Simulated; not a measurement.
# HfCr2: one candidate structure

Aim: relax HfCr2 from this start, structure listed in a database for this formula (P6_3/mmc, No. 194), and see where it ends.

Computed with an electronic-structure code (DFT PBE, scalar-relativistic, plane waves, PAW, unless a step's input says otherwise).

## 1. Starting point

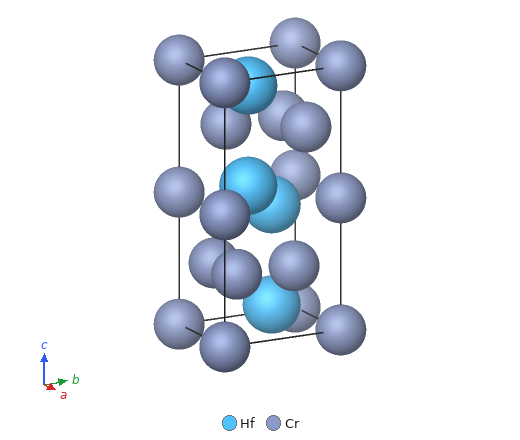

Start, viewed slightly off an axis; hafnium blue, chromium light blue. Atoms on the faces are drawn again on the opposite ones.

Structure file:

```cif
data_structure
_symmetry_space_group_name_H-M 'P 1'
_symmetry_Int_Tables_number 1
_cell_length_a 5.0209
_cell_length_b 5.0209
_cell_length_c 8.0377
_cell_angle_alpha 90.000
_cell_angle_beta 90.000
_cell_angle_gamma 120.000
_cell_volume 175.48
loop_
_atom_site_label
_atom_site_type_symbol
_atom_site_fract_x
_atom_site_fract_y
_atom_site_fract_z
_atom_site_occupancy
Hf1 Hf 0.33333 0.66667 0.43978 1
Hf2 Hf 0.66667 0.33333 0.56022 1
Hf3 Hf 0.66667 0.33333 0.93978 1
Hf4 Hf 0.33333 0.66667 0.06022 1
Cr1 Cr 0.16846 0.33692 0.75000 1
Cr2 Cr 0.16846 0.83154 0.75000 1
Cr3 Cr 0.33692 0.16846 0.25000 1
Cr4 Cr 0.83154 0.66308 0.25000 1
Cr5 Cr 0.66308 0.83154 0.75000 1
Cr6 Cr 0.00000 0.00000 0.00000 1
Cr7 Cr 0.83154 0.16846 0.25000 1
Cr8 Cr 0.00000 0.00000 0.50000 1
```

## 2. A first look at the start

input.yaml reads:

```yaml
crystal:
  lattice:
    - [5.0208776402, 0.0, 0.0]
    - [-2.5104388201, 4.3482075857, 0.0]
    - [0.0, 0.0, 8.03770566]
  atoms:
    - { symbol: Hf, position: [0.33333333, 0.66666667, 0.43977938] }
    - { symbol: Hf, position: [0.66666667, 0.33333333, 0.56022062] }
    - { symbol: Hf, position: [0.66666667, 0.33333333, 0.93977938] }
    - { symbol: Hf, position: [0.33333333, 0.66666667, 0.06022062] }
    - { symbol: Cr, position: [0.16846038, 0.33692076, 0.75], spin: 3.0 }
    - { symbol: Cr, position: [0.16846038, 0.83153962, 0.75], spin: 3.0 }
    - { symbol: Cr, position: [0.33692076, 0.16846038, 0.25], spin: 3.0 }
    - { symbol: Cr, position: [0.83153962, 0.66307924, 0.25], spin: 3.0 }
    - { symbol: Cr, position: [0.66307924, 0.83153962, 0.75], spin: 3.0 }
    - { symbol: Cr, position: [0.0, 0.0, 0.0], spin: 3.0 }
    - { symbol: Cr, position: [0.83153962, 0.16846038, 0.25], spin: 3.0 }
    - { symbol: Cr, position: [0.0, 0.0, 0.5], spin: 3.0 }
basis:
  ecutwfc: 420
kpoints:
  mp_grid: { grid: [6, 6, 2] }
hamiltonian:
  xc: pbe
scf:
  occupations: { method: gaussian, width: 0.1 }
  lower_state_search: "off"
output:
  forces: true
  stress: true
  eigenvalues: true
  populations: true
magnetization:
  spin_polarized: true
```

Launch:

```bash
dft run input.yaml --threads 4 --pin off --max-ram 10240MiB --backend cpu --events-out ev --progress --plain --runs-dir out
```

Standard output, cut to the lines that bear on the results:

```text
[...]
SCF converged after 21 iterations
Magnetization: 0.0000 μB (108.0000 up, 108.0000 down)
Absolute magnetization: 0.0001 μB (∫|ρ↑−ρ↓|, with the PAW one-centre terms)
Spin contamination: 0.0000 ħ² per cell (⟨S²⟩ above its minimum at these occupations)
[...]
Free energy (F): -89908.457682 eV
[...]
E sigma→0 (E₀):  -89908.445491 eV
Entropy (-TS):   -0.024383 eV (-2.032 meV/atom)
Fermi energy:    19.919616 eV
[...]
--- Forces (eV/Å), atoms counted from 1 ---
  atom   1  Hf     0.00000000    -0.00000000    -0.05558495
  atom   2  Hf    -0.00000000     0.00000000     0.05558495
  atom   3  Hf     0.00000000     0.00000000    -0.05558495
  atom   4  Hf     0.00000000    -0.00000000     0.05558495
  atom   5  Cr     0.00000000    -0.04140335     0.00000000
  atom   6  Cr    -0.03585636     0.02070168     0.00000000
  atom   7  Cr    -0.03585636    -0.02070168     0.00000000
  atom   8  Cr     0.00000000     0.04140335     0.00000000
[...]
--- Stress (GPa, compression-positive) ---
        3.172596       0.000000       0.000000
        0.000000       3.172596       0.000000
        0.000000       0.000000       4.072885
  P = ⅓ Tr σ = 3.4727 GPa (34.727 kbar)
--- Band table (eV; the first three rows and the last of 28) ---
[...]
--- Löwdin populations: 12 sites ---
  site symbol       q [e]    m [muB]
     0     Hf     25.8649    -0.0000
     1     Hf     25.8649    -0.0000
     2     Hf     25.8649    -0.0000
     3     Hf     25.8649    -0.0000
     4     Cr     13.9572     0.0000
     5     Cr     13.9572     0.0000
     6     Cr     13.9572     0.0000
     7     Cr     13.9572     0.0000
     8     Cr     13.9572     0.0000
     9     Cr     13.9228     0.0000
    10     Cr     13.9572     0.0000
    11     Cr     13.9228     0.0000
  spilling = 0.004407 (of n_electrons = 216.000000)
```

It took 14 s on 4 threads of Intel Xeon 6975P-C (Granite Rapids), shared host; peak memory 1.2 GiB.

Per atom:

| atom | Löwdin electrons |
| --- | --- |
| Hf1 | 25.86 |
| Hf2 | 25.86 |
| Hf3 | 25.86 |
| Hf4 | 25.86 |
| Cr5 | 13.96 |
| Cr6 | 13.96 |
| Cr7 | 13.96 |
| Cr8 | 13.96 |
| Cr9 | 13.96 |
| Cr10 | 13.92 |
| Cr11 | 13.96 |
| Cr12 | 13.92 |

The Löwdin counts miss 0.95 of the 216 electrons, which the atomic orbitals do not span, so they are no charges.

From the probe: pressure 3.5 GPa, largest force 0.06 eV/Å, gap on this mesh none (metal). By this gap the next run takes a mesh of 12×12×6.

## 3. Relaxing cell and atoms

input.yaml reads:

```yaml
crystal:
  lattice:
    - [5.0208776402, 0.0, 0.0]
    - [-2.5104388201, 4.3482075857, 0.0]
    - [0.0, 0.0, 8.03770566]
  atoms:
    - { symbol: Hf, position: [0.33333333, 0.66666667, 0.43977938] }
    - { symbol: Hf, position: [0.66666667, 0.33333333, 0.56022062] }
    - { symbol: Hf, position: [0.66666667, 0.33333333, 0.93977938] }
    - { symbol: Hf, position: [0.33333333, 0.66666667, 0.06022062] }
    - { symbol: Cr, position: [0.16846038, 0.33692076, 0.75] }
    - { symbol: Cr, position: [0.16846038, 0.83153962, 0.75] }
    - { symbol: Cr, position: [0.33692076, 0.16846038, 0.25] }
    - { symbol: Cr, position: [0.83153962, 0.66307924, 0.25] }
    - { symbol: Cr, position: [0.66307924, 0.83153962, 0.75] }
    - { symbol: Cr, position: [0.0, 0.0, 0.0] }
    - { symbol: Cr, position: [0.83153962, 0.16846038, 0.25] }
    - { symbol: Cr, position: [0.0, 0.0, 0.5] }
basis:
  ecutwfc: 420
kpoints:
  mp_grid: { grid: [12, 12, 6] }
hamiltonian:
  xc: pbe
scf:
  occupations: { method: gaussian, width: 0.1 }
output:
  forces: true
  stress: true
  eigenvalues: true
relax:
  adjacent_minimum: "off"
  f_tol: 0.01
  max_steps: 80
  cell: { stress_tol: 0.05 }
```

Launch:

```bash
dft run input.yaml --threads 4 --pin off --max-ram 10240MiB --backend cpu --events-out ev --progress --plain --runs-dir out
```

Standard output:

```text
Warning: RAYON_NUM_THREADS=4 ignored (pool sized by the plan → 4); use --threads N
Engine: dft, x86_64-unknown-linux-gnu
Pseudopotentials: kind: paw
Pseudopotential: Hf, paw, valence charge 26, recommended cutoff 420 eV (normal), Hf.paw
Pseudopotential: Cr, paw, valence charge 14, recommended cutoff 420 eV (normal), Cr.paw
Functional definition: PBE
  parameter kappa = 0.804
  parameter beta = 0.06672455060314922
  exchange = pbe_x(kappa = kappa, mu = beta*pi^2/3)
  correlation = pbe_c(beta = beta)
Crystal: 12 atoms, lattice volume = 175.478 Å³
Basis set: ecut = 420 eV, 3441 PW (Γ), exchange–correlation on 72×72×108 points (8 copies of the dense FFT grid, shifted against one another)
Bands: 130, of which v1, the nominal top of the filled ones, is band 108 counted from 1 (107 counted from 0)
Symmetry: 24 space group operations
Space group: P63/mmc (ITA 194), of the structure as read, at distance tolerance 5.6e-5 Å
k-points: 76 of 864
Non-local potential: Hf, projectors of the file, l = 0: 3, l = 1: 2, l = 2: 2, l = 3: 3
Non-local potential: Cr, projectors of the file, l = 0: 3, l = 1: 2, l = 2: 3, l = 3: 1
PAW form: soft (Blöchl's): semilocal exchange-correlation on the pseudo side does not see the compensation charge
PAW one-centre angular grid: Hf, 590 points (default); XC on 64 Gauss nodes
PAW one-centre angular grid: Cr, 590 points (default); XC on 64 Gauss nodes
Initial density: superposition of atomic densities (neutral atoms: chi_scale 0, normalization atom), corrected by the library's trained network
Initial wavefunctions: pseudopotential atomic-orbital guess
Functional: x = pbe(κ = 0.804, μ = 0.2195149727645171), c = pbe(β = 0.06672455060314922)
SCF iter   1: F=—  HF=-89908.440124 eV  |F-HF|=—  |Δ(HF+E_count)|=         —  Δρ=9.74e-3  dr2=3.11e-1  ethr=1.77e-3  ⟨swp⟩=3.7  Hψ=27693  notcnv=0
preconditioner: auto → Kerker (q_TF=auto, 2.824 Å⁻¹)  [metal: Δε(μ)=0.003 eV  Ē_g=11.721 eV  σ=0.100 eV  W_gap=0.02  n_scr=66 (ndim 8)  ℏωp=33.6 eV  f_vac=0.000  D(μ)=7.78/eV (n_scr^D=66)]
SCF iter   2: F=—  HF=-89908.415900 eV  |F-HF|=—  |Δ(HF+E_count)|=   2.42e-2  Δρ=3.55e-3  dr2=5.41e-2  ethr=1.44e-4  ⟨swp⟩=1.1  Hψ=11404  notcnv=0
SCF iter   3: F=—  HF=-89908.410016 eV  |F-HF|=—  |Δ(HF+E_count)|=   5.88e-3  Δρ=1.16e-3  dr2=5.52e-3  ethr=2.51e-5  ⟨swp⟩=2.0  Hψ=13400  notcnv=0
SCF iter   4: F=—  HF=-89908.408526 eV  |F-HF|=—  |Δ(HF+E_count)|=   1.49e-3  Δρ=5.05e-4  dr2=5.79e-4  ethr=2.55e-6  ⟨swp⟩=2.0  Hψ=16466  notcnv=0
SCF iter   5: F=—  HF=-89908.408428 eV  |F-HF|=—  |Δ(HF+E_count)|=   9.76e-5  Δρ=2.01e-4  dr2=5.65e-5  ethr=2.68e-7  ⟨swp⟩=2.0  Hψ=16349  notcnv=0
SCF iter   6: F=—  HF=-89908.408432 eV  |F-HF|=—  |Δ(HF+E_count)|=   3.59e-6  Δρ=4.62e-5  dr2=3.40e-6  ethr=2.62e-8  ⟨swp⟩=2.0  Hψ=16805  notcnv=0
SCF iter   7: F=—  HF=-89908.408431 eV  |F-HF|=—  |Δ(HF+E_count)|=   8.27e-7  Δρ=1.31e-5  dr2=2.83e-7  ethr=1.57e-9  ⟨swp⟩=2.0  Hψ=16609  notcnv=0
SCF iter   8: F=—  HF=-89908.408431 eV  |F-HF|=—  |Δ(HF+E_count)|=   7.28e-8  Δρ=4.13e-6  dr2=3.25e-8  ethr=4.63e-11  ⟨swp⟩=8.2  Hψ=39591  notcnv=0
SCF iter   9: F=-89908.408431 eV  HF=-89908.408431 eV  |F-HF|=2.05e-9  |Δ(HF+E_count)|=   2.84e-8  Δρ=8.37e-7  dr2=1.09e-9  ethr=1.50e-11  ⟨swp⟩=4.2  Hψ=29342  notcnv=0
SCF 1 converged in 9 iterations: F = -89908.408431 eV  dr2 = 1.09e-9
relax step   1: F+E_penalty+E_count = -89908.40843106 eV  Δ(F+E_penalty+E_count) = +0.000e0 eV  max|allowed force component| = 4.080e-2 eV/Å  Δτ_max = 0.0000 Å  P = +3.495 GPa  Ω = 175.478 Å³  (9 SCF iters, dr2 threshold 1.00e-7 eV, accepted)
[... 14 lines left out ...]
relax step   2: F+E_penalty+E_count = -89908.43023318 eV  Δ(F+E_penalty+E_count) = -2.180e-2 eV  max|allowed force component| = 5.264e-2 eV/Å  Δτ_max = 0.0050 Å  P = -1.795 GPa  Ω = 180.357 Å³  energy of the carried Pulay correction = -2.129e-3 eV  (7 SCF iters, dr2 threshold 1.20e-6 eV, accepted)
[... 12 lines left out ...]
relax step   3: F+E_penalty+E_count = -89908.44091706 eV  Δ(F+E_penalty+E_count) = -1.068e-2 eV  max|allowed force component| = 5.847e-2 eV/Å  Δτ_max = 0.0062 Å  P = -0.077 GPa  Ω = 178.708 Å³  energy of the carried Pulay correction = -1.417e-3 eV  (6 SCF iters, dr2 threshold 1.20e-6 eV, accepted)
[... 10 lines left out ...]
relax step   4: F+E_penalty+E_count = -89908.44106817 eV  Δ(F+E_penalty+E_count) = -1.511e-4 eV  max|allowed force component| = 5.246e-2 eV/Å  Δτ_max = 0.0066 Å  P = +0.159 GPa  Ω = 178.478 Å³  energy of the carried Pulay correction = -1.316e-3 eV  (6 SCF iters, dr2 threshold 2.14e-7 eV, accepted)
[... 11 lines left out ...]
relax step   5: F+E_penalty+E_count = -89908.44155964 eV  Δ(F+E_penalty+E_count) = -4.915e-4 eV  max|allowed force component| = 1.760e-3 eV/Å  Δτ_max = 0.0027 Å  P = -0.004 GPa  Ω = 178.635 Å³  energy of the carried Pulay correction = -1.385e-3 eV  (6 SCF iters, dr2 threshold 2.96e-7 eV, accepted)
[... 12 lines left out ...]
relax step   6: F+E_penalty+E_count = -89908.44297296 eV  Δ(F+E_penalty+E_count) = -1.413e-3 eV  max|allowed force component| = 1.739e-3 eV/Å  Δτ_max = 0.0000 Å  P = +0.004 GPa  Ω = 178.635 Å³  stress off target by 2.27e-2 GPa  SCF on the basis re-selected at this cell (its energy is not comparable with the rows above)  (7 SCF iters)
basis re-selected at this cell: Δ(F+E_penalty+E_count) = -1.413e-3 eV, ΔP = +0.008 GPa vs the last step (what re-selecting the basis moved, of the pressure what is left beyond the Pulay correction that the steps carried, after the strain that the cell walked since its last selection, with what the two solves' SCF thresholds leave and, on support functions, any second-order correction that the steps lacked; it is no measure of the basis error at this ecutwfc). The dense FFT grid was sized anew with the basis: this SCF ran on 36×36×60 points, the steps before it on 36×36×54, so part of this shift can come from that change (see relax.cell in the input reference). This SCF's stress stands 2.27e-2 GPa from its target on what of the cell is left free (relax.cell.stress_tol is 5.00e-2 GPa) and its largest allowed force component is 1.74e-3 eV/Å (relax.f_tol is 1.00e-2 eV/Å): within both
SCF converged after 7 iterations
Free energy (F): -89908.442973 eV
Harris-Foulkes:  -89908.442973 eV  (|F-HF|=5.82e-11)
Internal energy: -89908.402539 eV  (E = F + TS)
E sigma→0 (E₀):  -89908.422756 eV
Entropy (-TS):   -0.040434 eV (-3.369 meV/atom)
Fermi energy:    19.503997 eV
--- Per-component energies (eV) ---
  E_band       = -904.133491
  E_kinetic    = 4441.700087
  E_local      = -29127.455156  (includes V_loc(G=0)·N_el)
  E_nonlocal   = -4346.907561
  E_hartree    = 13427.952215
  E_xc         = -2321.945459
  E_vxc        = -2495.624776  (∫ρ·V_xc dr)
  E_paw        = -37272.163517  (= ΣΔE_a)
  E_vpaw       = 3768.246590  (= ΣTr[D̂ρ^β])
  E_aug_tail   = 0.002852  (compensation charges beyond the density's cutoff)
  E_ewald      = -34709.586000
  E_smearing   = -0.040434  (= −TS)
  E_closure    = -0.000000  (closes the sum)
  Σ components = -89908.442973   (vs F -89908.442973, Δ=0.00e0)
--- Forces (eV/Å), atoms counted from 1 ---
  atom   1  Hf     0.00000000     0.00000000    -0.00059002
  atom   2  Hf    -0.00000000    -0.00000000     0.00059002
  atom   3  Hf     0.00000000    -0.00000000    -0.00059002
  atom   4  Hf    -0.00000000     0.00000000     0.00059002
  atom   5  Cr     0.00000000    -0.00173879     0.00000000
  atom   6  Cr    -0.00150583     0.00086939    -0.00000000
  atom   7  Cr    -0.00150583    -0.00086939    -0.00000000
  atom   8  Cr     0.00000000     0.00173879    -0.00000000
  atom   9  Cr     0.00150583     0.00086939     0.00000000
  atom  10  Cr    -0.00000000     0.00000000     0.00000000
  atom  11  Cr     0.00150583    -0.00086939     0.00000000
  atom  12  Cr     0.00000000    -0.00000000     0.00000000
  max |Σ_I F_I| component: 2.15e-17 eV/Å
--- Stress (GPa, compression-positive) ---
       -0.005315       0.000000       0.000000
       -0.000000      -0.005315      -0.000000
        0.000000      -0.000000       0.022676
  P = ⅓ Tr σ = 0.0040 GPa (0.040 kbar)
--- Band table (eV; the first three rows and the last of 76) ---
  k-point 0: bands = ["-51.8111", "-51.7727", "-51.7031", "-51.6690", "-51.6690", "-51.6689", "-51.6689", "-51.6644", "-41.5360", "-41.5210", "-41.4906", "-41.4750", "-23.5978", "-23.4828", "-23.3786", "-23.2433", "-23.2433", "-23.2129", "-23.2129", "-23.2127", "-23.2127", "-23.1096", "-23.0372", "-23.0372", "-23.0220", "-23.0220", "-22.9541", "-22.8695", "-22.8694", "-22.8608", "-22.8608", "-22.7999", "-22.7984", "-22.7984", "-22.7830", "-22.7830", "-10.3931", "-10.3931", "-10.3845", "-10.3803", "-10.3669", "-10.3669", "-10.0921", "-10.0848", "-10.0600", "-10.0600", "-10.0304", "-10.0304", "8.4912", "8.5049", "8.5049", "8.5060", "8.5112", "8.5112", "8.5135", "8.5147", "8.5157", "8.5208", "8.5208", "8.5223", "8.5273", "8.5273", "8.5362", "8.5362", "8.5369", "8.5373", "8.5373", "8.5420", "8.5491", "8.5491", "8.5512", "8.5512", "8.5560", "8.5571", "8.5590", "8.5592", "12.2928", "14.7501", "14.9958", "15.9322", "16.2702", "16.5530", "16.6350", "16.6350", "16.7656", "16.7656", "17.2914", "17.2996", "17.5595", "17.5595", "17.9968", "17.9968", "18.0232", "18.0232", "18.3071", "18.4090", "18.4090", "18.4768", "18.4768", "19.0999", "19.0999", "19.1533", "19.1533", "19.3079", "19.3943", "19.3943", "20.2388", "20.2906", "20.3589", "20.3589", "20.4099", "20.4099", "20.6015", "20.6082", "20.6281", "20.6281", "20.6623", "20.6623", "20.7042", "20.9584", "20.9584", "21.0493", "21.1380", "21.1380", "21.6824", "21.6824", "22.2473", "22.2473", "22.4252", "22.4257"]
[... 3 lines left out ...]
--- Relaxed structure (5 steps of the walk, 5 accepted, 1 SCFs on fresh bases) ---
  F+E_penalty+E_count = -89908.44297296 eV   max|allowed force component| = 1.739e-3 eV/Å   (the final SCF, on the basis selected at the relaxed cell)
  cell:  # Å, volume = 178.6346 Å³
    - [5.0457003614147, 0.0, 0.0]
    - [-2.52285018070735, 4.369704692869453, 0.0]
    - [0.0, 0.0, 8.101997756191023]
  atoms:
    - { symbol: Hf, position: [0.33333333333333337, 0.6666666666666667, 0.43945416196530007] }
    - { symbol: Hf, position: [0.6666666666666667, 0.33333333333333337, 0.5605458380347002] }
    - { symbol: Hf, position: [0.6666666666666667, 0.33333333333333337, 0.9394541619653001] }
    - { symbol: Hf, position: [0.33333333333333337, 0.6666666666666667, 0.06054583803470007] }
    - { symbol: Cr, position: [0.16844949143475474, 0.3368989828695095, 0.7500000000000001] }
    - { symbol: Cr, position: [0.1684494914347548, 0.8315505085652456, 0.7500000000000001] }
    - { symbol: Cr, position: [0.3368989828695093, 0.16844949143475474, 0.25000000000000006] }
    - { symbol: Cr, position: [0.8315505085652454, 0.6631010171304907, 0.25000000000000006] }
    - { symbol: Cr, position: [0.6631010171304907, 0.8315505085652456, 0.7500000000000001] }
    - { symbol: Cr, position: [9.907187369440916e-21, 2.7012333941641958e-20, -1.798526790849591e-20] }
    - { symbol: Cr, position: [0.8315505085652453, 0.16844949143475474, 0.25000000000000006] }
    - { symbol: Cr, position: [9.907187369440916e-21, 2.7012333941641958e-20, 0.5000000000000001] }
```

Wall time 86 s (4 threads of Intel Xeon 6975P-C (Granite Rapids), shared host); peak memory 1.7 GiB.

Step by step:

| step | E - E(step 1) (eV/cell) | largest force component (eV/Å) | pressure (GPa) | volume (Å³) |
| --- | --- | --- | --- | --- |
| 1 | 0.0000 | 0.0408 | 3.49 | 175.48 |
| 2 | -0.0218 | 0.0526 | -1.80 | 180.36 |
| 3 | -0.0325 | 0.0585 | -0.08 | 178.71 |
| 4 | -0.0326 | 0.0525 | 0.16 | 178.48 |
| 5 | -0.0331 | 0.0018 | 0.00 | 178.63 |
| 6 | -0.0345 | 0.0017 | 0.00 | 178.63 |

Step 1 is the start. Step 6 repeats the geometry before it on a plane-wave basis chosen anew for that cell, so its energy need not be comparable with the rows above.

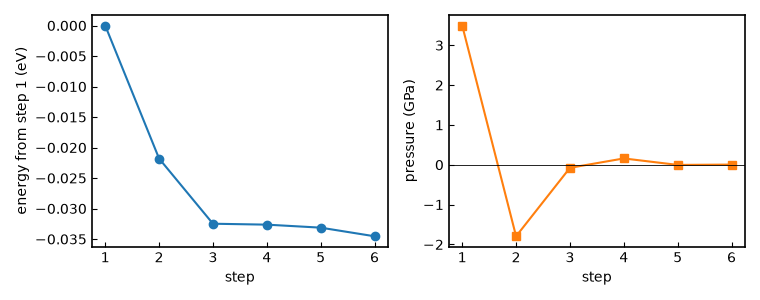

Energy and pressure along the relaxation.

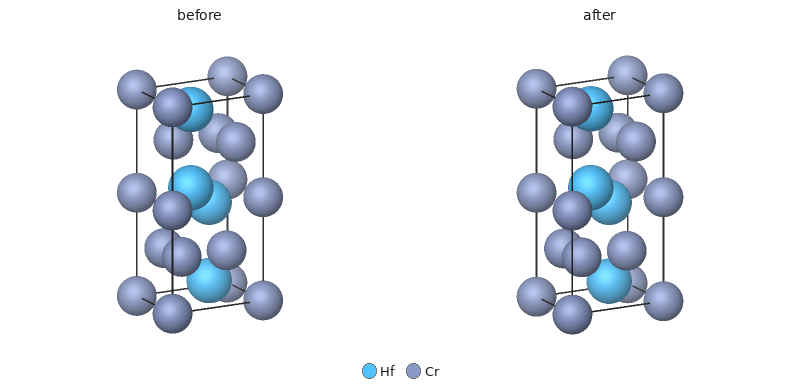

Before and after, at one scale. The change is too small to see at this scale.

|  | before | after | change |
| --- | --- | --- | --- |
| a (Å) | 5.021 | 5.046 | +0.5 % |
| b (Å) | 5.021 | 5.046 | +0.5 % |
| c (Å) | 8.038 | 8.102 | +0.8 % |
| volume (Å³/atom) | 14.62 | 14.89 | +1.8 % |
| shortest distance (Å) | 2.483 | 2.496 | +0.5 % |
| space group (0.01 Å) | P6_3/mmc | P6_3/mmc | same |

Forces and stress were held to the start's 24 operations: a distortion of lower symmetry was not tested.

[end of part 1 of 2]
